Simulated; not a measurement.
# HfZr3S8: one candidate of a structure search, part 3 of 4

Where does this trial cell of HfZr3S8 go when cell and atoms are let free?

DFT PBE, scalar-relativistic, plane waves, PAW.

**4. Final relaxation**

The end of the coarse run is made exact in the group found at a tolerance of 0.06 Å and reduced to its primitive cell.

Input file input.yaml:

```yaml
crystal:
  lattice:
    - [7.3496365009, 0.0, 0.0]
    - [-3.6748182504, 6.3649719183, 0.0]
    - [0.0, 0.0, 6.4926911909]
  atoms:
    - { symbol: Zr, position: [0.0, 0.5, 0.0] }
    - { symbol: Zr, position: [0.5, 0.5, 0.0] }
    - { symbol: Zr, position: [0.5, 0.0, 0.0] }
    - { symbol: Hf, position: [0.0, 0.0, 0.0] }
    - { symbol: S, position: [0.3333333333, 0.6666666667, 0.7761876227] }
    - { symbol: S, position: [0.3311360885, 0.1655680443, 0.7767241918] }
    - { symbol: S, position: [0.8344319557, 0.6688639115, 0.7767241918] }
    - { symbol: S, position: [0.8344319557, 0.1655680443, 0.7767241918] }
    - { symbol: S, position: [0.1655680443, 0.8344319557, 0.2232758082] }
    - { symbol: S, position: [0.1655680443, 0.3311360885, 0.2232758082] }
    - { symbol: S, position: [0.6688639115, 0.8344319557, 0.2232758082] }
    - { symbol: S, position: [0.6666666667, 0.3333333333, 0.2238123773] }
basis:
  ecutwfc: 420
kpoints:
  mp_grid: { grid: [6, 6, 4] }
hamiltonian:
  xc: pbe
scf:
  occupations: { method: gaussian, width: 0.02 }
output:
  forces: true
  stress: true
  eigenvalues: true
relax:
  adjacent_minimum: "off"
  f_tol: 0.01
  max_steps: 80
  cell: { stress_tol: 0.05 }
```

The run is started by

```sh
$ dft run input.yaml --threads 1 --pin off --max-ram 2560MiB --backend cpu --events-out ev --progress --plain --runs-dir out
```

Output:

```text
Warning: RAYON_NUM_THREADS=1 ignored (pool sized by the plan → 1); use --threads N
Engine: dft, x86_64-unknown-linux-gnu
Pseudopotentials: kind: paw
Pseudopotential: Zr, paw, valence charge 12, recommended cutoff 420 eV (normal), Zr.paw
Pseudopotential: Hf, paw, valence charge 26, recommended cutoff 420 eV (normal), Hf.paw
Pseudopotential: S, paw, valence charge 6, recommended cutoff 420 eV (normal), S.paw
Functional definition: PBE
  parameter kappa = 0.804
  parameter beta = 0.06672455060314922
  exchange = pbe_x(kappa = kappa, mu = beta*pi^2/3)
  correlation = pbe_c(beta = beta)
Crystal: 12 atoms, lattice volume = 303.730 Å³
Basis set: ecut = 420 eV, 5949 PW (Γ), exchange–correlation on 100×100×90 points (8 copies of the dense FFT grid, shifted against one another)
Bands: 67, of which v1, the nominal top of the filled ones, is band 55 counted from 1 (54 counted from 0)
Symmetry: 12 space group operations
Space group: P-3m1 (ITA 164), of the structure as read, at distance tolerance 6.7e-5 Å
k-points: 24 of 144
Non-local potential: Zr, projectors of the file, l = 0: 3, l = 1: 2, l = 2: 2, l = 3: 2
Non-local potential: Hf, projectors of the file, l = 0: 3, l = 1: 2, l = 2: 2, l = 3: 3
Non-local potential: S, projectors of the file, l = 0: 2, l = 1: 2, l = 2: 2
PAW form: soft (Blöchl's): semilocal exchange-correlation on the pseudo side does not see the compensation charge
PAW one-centre angular grid: Zr, 590 points (default); XC on 64 Gauss nodes
PAW one-centre angular grid: Hf, 590 points (default); XC on 64 Gauss nodes
PAW one-centre angular grid: S, 110 points (default); XC on 64 Gauss nodes
Initial density: superposition of atomic densities (neutral atoms: chi_scale 0, normalization atom), corrected by the library's trained network
Initial wavefunctions: pseudopotential atomic-orbital guess
Functional: x = pbe(κ = 0.804, μ = 0.2195149727645171), c = pbe(β = 0.06672455060314922)
SCF iter   1: F=—  HF=-35508.164541 eV  |F-HF|=—  |Δ(HF+E_count)|=         —  Δρ=1.24e-3  dr2=2.88e-3  ethr=1.77e-3  ⟨swp⟩=6.6  Hψ=5775  notcnv=0  defer=1
preconditioner: auto → Resta (q_TF=auto, 2.303 Å⁻¹)  ε∞=5.8  [insulator: Δε(μ)=1.087 eV  Ē_g=8.594 eV  σ=0.020 eV  W_gap=1.00  n_scr=70 (ndim 8)  ℏωp=18.8 eV  f_vac=0.129  D(μ)=0.00/eV (n_scr^D=0)  ε∞_Penn≈5.8]
SCF iter   2: F=—  HF=-35508.161514 eV  |F-HF|=—  |Δ(HF+E_count)|=   3.03e-3  Δρ=7.02e-4  dr2=8.27e-4  ethr=2.62e-6  ⟨swp⟩=2.8  Hψ=3287  notcnv=0  defer=73
SCF iter   3: F=—  HF=-35508.162586 eV  |F-HF|=—  |Δ(HF+E_count)|=   1.07e-3  Δρ=1.50e-4  dr2=1.91e-4  ethr=7.52e-7  ⟨swp⟩=2.0  Hψ=2340  notcnv=0  defer=73
SCF iter   4: F=—  HF=-35508.162582 eV  |F-HF|=—  |Δ(HF+E_count)|=   4.00e-6  Δρ=5.32e-5  dr2=1.80e-5  ethr=1.73e-7  ⟨swp⟩=2.0  Hψ=1990  notcnv=0  defer=73
SCF iter   5: F=—  HF=-35508.162830 eV  |F-HF|=—  |Δ(HF+E_count)|=   2.48e-4  Δρ=2.58e-5  dr2=3.63e-6  ethr=1.63e-8  ⟨swp⟩=2.0  Hψ=2766  notcnv=0  defer=73
SCF iter   6: F=—  HF=-35508.162833 eV  |F-HF|=—  |Δ(HF+E_count)|=   2.99e-6  Δρ=1.51e-5  dr2=1.09e-6  ethr=3.30e-9  ⟨swp⟩=2.0  Hψ=2777  notcnv=0  defer=73
SCF iter   7: F=—  HF=-35508.162833 eV  |F-HF|=—  |Δ(HF+E_count)|=   2.37e-7  Δρ=6.24e-6  dr2=1.75e-7  ethr=9.87e-10  ⟨swp⟩=2.0  Hψ=2733  notcnv=0  defer=73
SCF iter   8: F=-35508.162833 eV  HF=-35508.162833 eV  |F-HF|=1.57e-8  |Δ(HF+E_count)|=   1.91e-7  Δρ=1.87e-6  dr2=2.55e-8  ethr=9.09e-11  ⟨swp⟩=9.9  Hψ=6475  notcnv=0
SCF 1 converged in 8 iterations: F = -35508.162833 eV  dr2 = 2.55e-8
relax step   1: F+E_penalty+E_count = -35508.16283273 eV  Δ(F+E_penalty+E_count) = +0.000e0 eV  max|allowed force component| = 2.677e-2 eV/Å  Δτ_max = 0.0000 Å  P = +0.006 GPa  Ω = 303.730 Å³  (8 SCF iters, dr2 threshold 1.00e-7 eV, accepted)
Crystal: 12 atoms, lattice volume = 307.017 Å³
Basis set: ecut = 420 eV, 6009 PW (Γ), exchange–correlation on 100×100×90 points (8 copies of the dense FFT grid, shifted against one another)
Initial density: handed on by an earlier stage of this run
Initial wavefunctions: those handed on with the density
iter 1 solved again at ethr=6.30e-6 eV; its pass at ethr=3.10e-3 eV (dr2=6.93e-3 eV) is discarded
SCF iter   1: F=—  HF=-35508.164697 eV  |F-HF|=—  |Δ(HF+E_count)|=         —  Δρ=8.76e-4  dr2=6.99e-3  ethr=6.30e-6  ⟨swp⟩=2.3  Hψ=7145  notcnv=0
preconditioner: auto → Resta (q_TF=auto, 2.299 Å⁻¹)  ε∞=5.7  [insulator: Δε(μ)=1.138 eV  Ē_g=8.589 eV  σ=0.020 eV  W_gap=1.00  n_scr=70 (ndim 8)  ℏωp=18.7 eV  f_vac=0.139  D(μ)=0.00/eV (n_scr^D=0)  ε∞_Penn≈5.7]
SCF iter   2: F=—  HF=-35508.163331 eV  |F-HF|=—  |Δ(HF+E_count)|=   1.37e-3  Δρ=4.44e-4  dr2=1.38e-3  ethr=6.30e-6  ⟨swp⟩=2.0  Hψ=2179  notcnv=0
SCF iter   3: F=—  HF=-35508.163016 eV  |F-HF|=—  |Δ(HF+E_count)|=   3.15e-4  Δρ=1.52e-4  dr2=2.57e-4  ethr=1.26e-6  ⟨swp⟩=2.0  Hψ=2525  notcnv=0
SCF iter   4: F=—  HF=-35508.162984 eV  |F-HF|=—  |Δ(HF+E_count)|=   3.21e-5  Δρ=8.90e-5  dr2=4.87e-5  ethr=2.33e-7  ⟨swp⟩=2.0  Hψ=2915  notcnv=0
SCF iter   5: F=—  HF=-35508.163294 eV  |F-HF|=—  |Δ(HF+E_count)|=   3.10e-4  Δρ=4.33e-5  dr2=1.01e-5  ethr=4.43e-8  ⟨swp⟩=2.0  Hψ=2880  notcnv=0
SCF iter   6: F=—  HF=-35508.163182 eV  |F-HF|=—  |Δ(HF+E_count)|=   1.12e-4  Δρ=1.79e-5  dr2=1.10e-6  ethr=9.16e-9  ⟨swp⟩=2.0  Hψ=2522  notcnv=0
SCF iter   7: F=—  HF=-35508.163184 eV  |F-HF|=—  |Δ(HF+E_count)|=   2.30e-6  Δρ=4.00e-6  dr2=5.74e-8  ethr=9.97e-10  ⟨swp⟩=2.0  Hψ=2436  notcnv=0
SCF iter   8: F=-35508.163184 eV  HF=-35508.163184 eV  |F-HF|=1.52e-8  |Δ(HF+E_count)|=   1.76e-7  Δρ=1.03e-6  dr2=4.00e-9  ethr=4.07e-11  ⟨swp⟩=5.4  Hψ=5862  notcnv=0
SCF 2 converged in 8 iterations: F = -35508.163184 eV  dr2 = 4.00e-9
relax step   2: F+E_penalty+E_count = -35508.16318441 eV  Δ(F+E_penalty+E_count) = -3.517e-4 eV  max|allowed force component| = 4.604e-2 eV/Å  Δτ_max = 0.0195 Å  P = +0.096 GPa  Ω = 307.017 Å³  energy of the carried Pulay correction = -3.225e-4 eV  (8 SCF iters, dr2 threshold 4.48e-8 eV, accepted)
Crystal: 12 atoms, lattice volume = 307.393 Å³
Basis set: ecut = 420 eV, 6033 PW (Γ), exchange–correlation on 100×100×90 points (8 copies of the dense FFT grid, shifted against one another)
iter 1 solved again at ethr=1.78e-7 eV; its pass at ethr=3.10e-3 eV (dr2=1.95e-4 eV) is discarded
SCF iter   1: F=—  HF=-35508.164883 eV  |F-HF|=—  |Δ(HF+E_count)|=         —  Δρ=2.11e-4  dr2=1.23e-4  ethr=1.78e-7  ⟨swp⟩=3.0  Hψ=7687  notcnv=0
preconditioner: auto → Resta (q_TF=auto, 2.299 Å⁻¹)  ε∞=5.7  [insulator: Δε(μ)=1.116 eV  Ē_g=8.587 eV  σ=0.020 eV  W_gap=1.00  n_scr=70 (ndim 8)  ℏωp=18.7 eV  f_vac=0.139  D(μ)=0.00/eV (n_scr^D=0)  ε∞_Penn≈5.7]
SCF iter   2: F=—  HF=-35508.165191 eV  |F-HF|=—  |Δ(HF+E_count)|=   3.08e-4  Δρ=1.12e-4  dr2=2.46e-5  ethr=1.12e-7  ⟨swp⟩=2.0  Hψ=1930  notcnv=0
SCF iter   3: F=—  HF=-35508.165203 eV  |F-HF|=—  |Δ(HF+E_count)|=   1.19e-5  Δρ=4.09e-5  dr2=4.67e-6  ethr=2.24e-8  ⟨swp⟩=2.8  Hψ=2830  notcnv=0
SCF iter   4: F=-35508.165206 eV  HF=-35508.165206 eV  |F-HF|=5.35e-8  |Δ(HF+E_count)|=   2.99e-6  Δρ=7.49e-6  dr2=2.22e-7  ethr=3.51e-10  ⟨swp⟩=3.2  Hψ=7324  notcnv=0
SCF 3 converged in 4 iterations: F = -35508.165206 eV  dr2 = 2.22e-7
relax step   3: F+E_penalty+E_count = -35508.16520598 eV  Δ(F+E_penalty+E_count) = -2.022e-3 eV  max|allowed force component| = 1.556e-2 eV/Å  Δτ_max = 0.0005 Å  P = +0.057 GPa  Ω = 307.393 Å³  energy of the carried Pulay correction = -3.591e-4 eV  (4 SCF iters, dr2 threshold 3.86e-7 eV, accepted)
[... 12 lines left out ...]
relax step   4: F+E_penalty+E_count = -35508.16684136 eV  Δ(F+E_penalty+E_count) = -1.635e-3 eV  max|allowed force component| = 8.145e-3 eV/Å  Δτ_max = 0.0125 Å  P = +0.021 GPa  Ω = 310.286 Å³  energy of the carried Pulay correction = -6.397e-4 eV  (7 SCF iters, dr2 threshold 9.31e-8 eV, accepted)
[... 15 lines left out ...]
relax step   5: F+E_penalty+E_count = -35508.16752586 eV  Δ(F+E_penalty+E_count) = -6.845e-4 eV  max|allowed force component| = 5.953e-3 eV/Å  Δτ_max = 0.0177 Å  P = +0.017 GPa  Ω = 314.171 Å³  energy of the carried Pulay correction = -1.012e-3 eV  (10 SCF iters, accepted)
[... 15 lines left out ...]
relax step   6: F+E_penalty+E_count = -35508.16751588 eV  Δ(F+E_penalty+E_count) = +9.987e-6 eV  max|allowed force component| = 2.953e-4 eV/Å  Δτ_max = 0.0108 Å  P = +0.003 GPa  Ω = 316.597 Å³  energy of the carried Pulay correction = -1.243e-3 eV  (10 SCF iters, accepted)
Basis set: ecut = 420 eV, 6227 PW (Γ), exchange–correlation on 100×100×96 points (8 copies of the dense FFT grid, shifted against one another)
Initial wavefunctions: pseudopotential atomic-orbital guess (no wavefunctions were taken with the density)
iter 1 solved again at ethr=5.80e-8 eV; its pass at ethr=3.10e-3 eV (dr2=6.38e-5 eV) is discarded
SCF iter   1: F=—  HF=-35508.169017 eV  |F-HF|=—  |Δ(HF+E_count)|=         —  Δρ=4.68e-5  dr2=7.70e-7  ethr=5.80e-8  ⟨swp⟩=4.0  Hψ=11492  notcnv=0
preconditioner: auto → Resta (q_TF=auto, 2.288 Å⁻¹)  ε∞=5.6  [insulator: Δε(μ)=1.119 eV  Ē_g=8.587 eV  σ=0.020 eV  W_gap=1.00  n_scr=70 (ndim 8)  ℏωp=18.4 eV  f_vac=0.165  D(μ)=0.00/eV (n_scr^D=0)  ε∞_Penn≈5.6]
SCF iter   2: F=—  HF=-35508.169007 eV  |F-HF|=—  |Δ(HF+E_count)|=   1.07e-5  Δρ=2.51e-5  dr2=3.93e-7  ethr=7.00e-10  ⟨swp⟩=3.0  Hψ=3013  notcnv=0
SCF iter   3: F=—  HF=-35508.169014 eV  |F-HF|=—  |Δ(HF+E_count)|=   7.76e-6  Δρ=1.39e-5  dr2=7.19e-8  ethr=3.57e-10  ⟨swp⟩=2.0  Hψ=2767  notcnv=0
SCF iter   4: F=—  HF=-35508.169017 eV  |F-HF|=—  |Δ(HF+E_count)|=   2.95e-6  Δρ=5.95e-6  dr2=1.44e-8  ethr=6.54e-11  ⟨swp⟩=2.0  Hψ=2497  notcnv=0
SCF iter   5: F=—  HF=-35508.169018 eV  |F-HF|=—  |Δ(HF+E_count)|=   6.06e-7  Δρ=1.32e-6  dr2=6.65e-10  ethr=1.31e-11  ⟨swp⟩=2.0  Hψ=2695  notcnv=0
SCF iter   6: F=-35508.169018 eV  HF=-35508.169018 eV  |F-HF|=5.02e-10  |Δ(HF+E_count)|=   2.84e-8  Δρ=1.88e-7  dr2=4.31e-11  ethr=1.00e-12  ⟨swp⟩=5.0  Hψ=6528  notcnv=0
SCF 7 converged in 6 iterations: F = -35508.169018 eV  dr2 = 4.31e-11
relax step   7: F+E_penalty+E_count = -35508.16901788 eV  Δ(F+E_penalty+E_count) = -1.502e-3 eV  max|allowed force component| = 4.734e-4 eV/Å  Δτ_max = 0.0000 Å  P = +0.006 GPa  Ω = 316.597 Å³  stress off target by 9.28e-3 GPa  SCF on the basis re-selected at this cell (its energy is not comparable with the rows above)  (6 SCF iters)
basis re-selected at this cell: Δ(F+E_penalty+E_count) = -1.502e-3 eV, ΔP = +0.003 GPa vs the last step (what re-selecting the basis moved, of the pressure what is left beyond the Pulay correction that the steps carried, after the strain that the cell walked since its last selection, with what the two solves' SCF thresholds leave and, on support functions, any second-order correction that the steps lacked; it is no measure of the basis error at this ecutwfc). The dense FFT grid was sized anew with the basis: this SCF ran on 50×50×48 points, the steps before it on 50×50×45, so part of this shift can come from that change (see relax.cell in the input reference). This SCF's stress stands 9.28e-3 GPa from its target on what of the cell is left free (relax.cell.stress_tol is 5.00e-2 GPa) and its largest allowed force component is 4.73e-4 eV/Å (relax.f_tol is 1.00e-2 eV/Å): within both
SCF converged after 6 iterations
Free energy (F): -35508.169018 eV
Harris-Foulkes:  -35508.169018 eV  (|F-HF|=5.02e-10)
Internal energy: -35508.169018 eV  (E = F + TS)
E sigma→0 (E₀):  -35508.169018 eV
Fermi energy:    5.997519 eV
--- Per-component energies (eV) ---
  E_band       = -941.487499
  E_kinetic    = 2269.922571
  E_local      = -14924.277914  (includes V_loc(G=0)·N_el)
  E_nonlocal   = -783.545048
  E_hartree    = 6443.657653
  E_xc         = -1562.932818
  E_vxc        = -1539.173294  (∫ρ·V_xc dr)
  E_paw        = -20588.479232  (= ΣΔE_a)
  E_vpaw       = 1148.271333  (= ΣTr[D̂ρ^β])
  E_aug_tail   = 0.000083  (compensation charges beyond the density's cutoff)
  E_ewald      = -6362.514313
  E_smearing   = -0.000000  (= −TS)
  E_closure    = 0.000000  (closes the sum)
  Σ components = -35508.169018   (vs F -35508.169018, Δ=0.00e0)
--- Forces (eV/Å), atoms counted from 1 ---
  atom   1  Zr     0.00000000     0.00000000     0.00000000
  atom   2  Zr     0.00000000     0.00000000    -0.00000000
  atom   3  Zr     0.00000000     0.00000000     0.00000000
  atom   4  Hf    -0.00000000     0.00000000     0.00000000
  atom   5  S      0.00000000     0.00000000    -0.00005856
  atom   6  S     -0.00013826    -0.00007983     0.00047340
  atom   7  S      0.00000000     0.00015965     0.00047340
  atom   8  S      0.00013826    -0.00007983     0.00047340
  atom   9  S     -0.00013826     0.00007983    -0.00047340
  atom  10  S     -0.00000000    -0.00015965    -0.00047340
  atom  11  S      0.00013826     0.00007983    -0.00047340
  atom  12  S     -0.00000000    -0.00000000     0.00005856
  max |Σ_I F_I| component: 5.15e-19 eV/Å
--- Stress (GPa, compression-positive) ---
        0.004850       0.000000       0.000000
        0.000000       0.004850      -0.000000
        0.000000      -0.000000       0.009277
  P = ⅓ Tr σ = 0.0063 GPa (0.063 kbar)
--- Band table (eV; the first three rows and the last of 24) ---
  k-point 0: bands = ["-56.4423", "-43.4728", "-43.4591", "-43.4591", "-25.0948", "-25.0948", "-25.0945", "-21.6360", "-21.5542", "-21.5542", "-21.5168", "-21.4743", "-21.4743", "-21.4382", "-21.4036", "-21.4036", "-7.0504", "-6.4402", "-6.4264", "-6.4264", "-6.4022", "-6.3886", "-6.3886", "-6.3849", "-6.1466", "-6.1091", "-6.1091", "-5.7400", "-5.6081", "-5.6078", "-5.6078", "0.9589", "1.2397", "1.2397", "1.5343", "2.7358", "2.7645", "2.7645", "2.8265", "2.8265", "3.0717", "3.0717", "3.0789", "3.1877", "3.2480", "3.2480", "4.1094", "4.1094", "4.1221", "4.4362", "4.4362", "4.4818", "5.0301", "5.4381", "5.4381", "6.6516", "6.7062", "6.7062", "7.2162", "7.2162", "7.9450", "8.7944", "8.9491", "8.9491", "9.2944", "9.2944", "9.2985"]
  k-point 1: bands = ["-56.4423", "-43.4728", "-43.4591", "-43.4591", "-25.0948", "-25.0948", "-25.0945", "-21.6359", "-21.5542", "-21.5542", "-21.5168", "-21.4743", "-21.4743", "-21.4382", "-21.4036", "-21.4036", "-7.0282", "-6.4420", "-6.4260", "-6.4260", "-6.4022", "-6.3886", "-6.3886", "-6.3849", "-6.1539", "-6.1171", "-6.1171", "-5.7748", "-5.5992", "-5.5979", "-5.5979", "0.9504", "1.2240", "1.2240", "1.6939", "2.6486", "2.6766", "2.6766", "2.8292", "2.8292", "3.0590", "3.0590", "3.0659", "3.2089", "3.2678", "3.2678", "4.2777", "4.2777", "4.2855", "4.4627", "4.4627", "4.5059", "4.6491", "5.4273", "5.4273", "6.6084", "6.6558", "6.6558", "7.2120", "7.2120", "8.0844", "8.7933", "8.9479", "8.9479", "9.2919", "9.2919", "9.3224"]
  k-point 2: bands = ["-56.4423", "-43.4728", "-43.4591", "-43.4591", "-25.0948", "-25.0948", "-25.0945", "-21.6359", "-21.5542", "-21.5542", "-21.5168", "-21.4743", "-21.4743", "-21.4382", "-21.4036", "-21.4036", "-7.0046", "-6.4442", "-6.4256", "-6.4256", "-6.4022", "-6.3886", "-6.3886", "-6.3849", "-6.1609", "-6.1248", "-6.1248", "-5.8107", "-5.5902", "-5.5882", "-5.5882", "0.9393", "1.2077", "1.2077", "1.8881", "2.5821", "2.6072", "2.6072", "2.8319", "2.8319", "3.0463", "3.0463", "3.0532", "3.2188", "3.2820", "3.2820", "4.2686", "4.4280", "4.4280", "4.4513", "4.5026", "4.5026", "4.5297", "5.4166", "5.4166", "6.5567", "6.5968", "6.5968", "7.2078", "7.2078", "8.1813", "8.7922", "8.9465", "8.9465", "9.2892", "9.2892", "9.3423"]
  k-point 23: bands = ["-56.4423", "-43.4660", "-43.4660", "-43.4591", "-25.0945", "-25.0937", "-25.0937", "-21.5475", "-21.5475", "-21.5304", "-21.4967", "-21.4967", "-21.4758", "-21.4701", "-21.4701", "-21.4303", "-6.4807", "-6.4807", "-6.4605", "-6.4023", "-6.3900", "-6.3887", "-6.3887", "-6.3753", "-6.1917", "-6.1917", "-5.9114", "-5.9114", "-5.8557", "-5.7901", "-5.7901", "2.0405", "2.1161", "2.1385", "2.1385", "2.1904", "2.1904", "2.4168", "2.4386", "2.4386", "2.8873", "2.9289", "2.9289", "3.5269", "3.5401", "3.5401", "3.6980", "3.6980", "3.7832", "3.9262", "3.9319", "3.9319", "4.8711", "4.9008", "4.9008", "7.5873", "7.6067", "7.6067", "7.7164", "7.8690", "7.8690", "7.9625", "8.6326", "8.6326", "9.1546", "9.1546", "9.2697"]
--- Relaxed structure (6 steps of the walk, 6 accepted, 1 SCFs on fresh bases) ---
  F+E_penalty+E_count = -35508.16901788 eV   max|allowed force component| = 4.734e-4 eV/Å   (the final SCF, on the basis selected at the relaxed cell)
  cell:  # Å, volume = 316.5970 Å³
    - [7.353175375118327, -2.8881430696257883e-11, 1.1380946740434917e-17]
    - [-3.6765876875341514, 6.3680366733490805, -5.690473370178748e-18]
    - [1.0053962891501917e-17, -2.1702827707211306e-33, 6.761239079834694]
  atoms:
    - { symbol: Zr, position: [4.2411623389641924e-37, 0.4999999999999999, 1.1062961692654914e-19] }
    - { symbol: Zr, position: [0.4999999999999999, 0.49999999999999994, 1.10629616926549e-19] }
    - { symbol: Zr, position: [0.4999999999999999, 1.951799298288142e-21, 1.1062961692654905e-19] }
    - { symbol: Hf, position: [-4.400433524879904e-22, 1.9517996390910816e-21, 1.1062961692654907e-19] }
    - { symbol: S, position: [0.33333333333333326, 0.6666666666666666, 0.7855032628575545] }
    - { symbol: S, position: [0.331071076666267, 0.16553553833313356, 0.7859386067388322] }
    - { symbol: S, position: [0.8344644616668663, 0.6689289233337329, 0.7859386067388322] }
    - { symbol: S, position: [0.8344644616668663, 0.16553553833313353, 0.7859386067388322] }
    - { symbol: S, position: [0.16553553833313345, 0.8344644616668662, 0.21406139326116758] }
    - { symbol: S, position: [0.16553553833313348, 0.33107107666626695, 0.21406139326116758] }
    - { symbol: S, position: [0.6689289233337327, 0.834464461666866, 0.21406139326116758] }
    - { symbol: S, position: [0.6666666666666665, 0.3333333333333332, 0.21449673714244544] }
```

Run time: 5 min. Hardware: 1 thread of Intel Xeon Platinum 8259CL at 2.50GHz (Skylake/Cascade Lake), shared host; peak memory 0.83 GiB.

Relaxation path:

| step | E - E(step 1) (eV/cell) | largest force component (eV/Å) | pressure (GPa) | volume (Å³) |
| --- | --- | --- | --- | --- |
| 1 | 0.0000 | 0.0268 | 0.01 | 303.73 |
| 2 | -0.0004 | 0.0460 | 0.10 | 307.02 |
| 3 | -0.0024 | 0.0156 | 0.06 | 307.39 |
| 4 | -0.0040 | 0.0081 | 0.02 | 310.29 |
| 5 | -0.0047 | 0.0060 | 0.02 | 314.17 |
| 6 | -0.0047 | 0.0003 | 0.00 | 316.60 |
| 7 | -0.0062 | 0.0005 | 0.01 | 316.60 |

Step 1 is the start. Step 7 repeats the geometry before it on a plane-wave basis chosen anew for that cell, so its energy need not be comparable with the rows above.

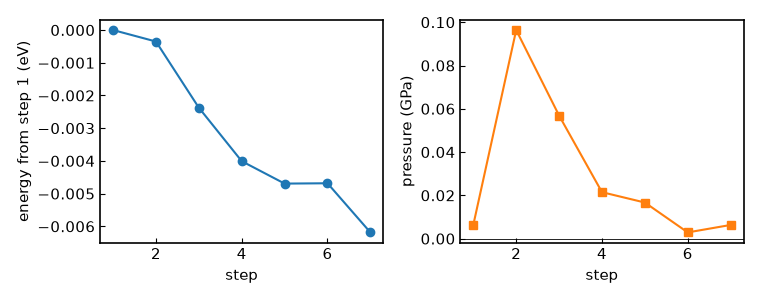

Energy and pressure along the relaxation.

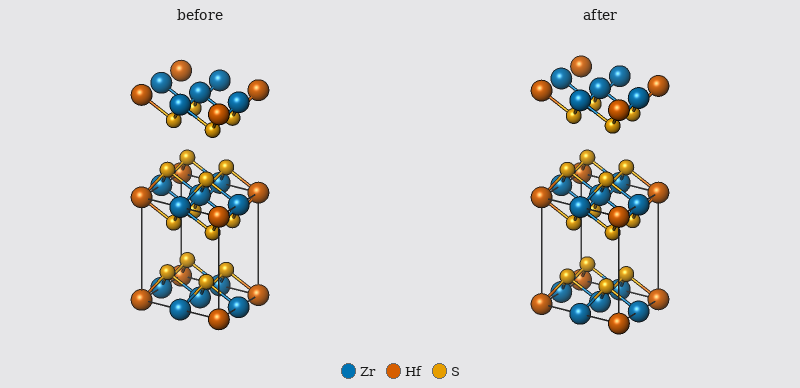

Before and after, at one scale.

|  | before | after | change |
| --- | --- | --- | --- |
| a (Å) | 7.350 | 7.353 | 0.0 % |
| b (Å) | 7.350 | 7.353 | 0.0 % |
| c (Å) | 6.493 | 6.761 | +4.1 % |
| volume (Å³/atom) | 25.31 | 26.38 | +4.2 % |
| shortest distance (Å) | 2.558 | 2.557 | 0.0 % |
| space group (0.01 Å) | P-3m1 | P-3m1 | same |

The run keeps the 12 symmetry operations of the start, so it could not have lowered the symmetry.

(Continued in part 4 of 4.)
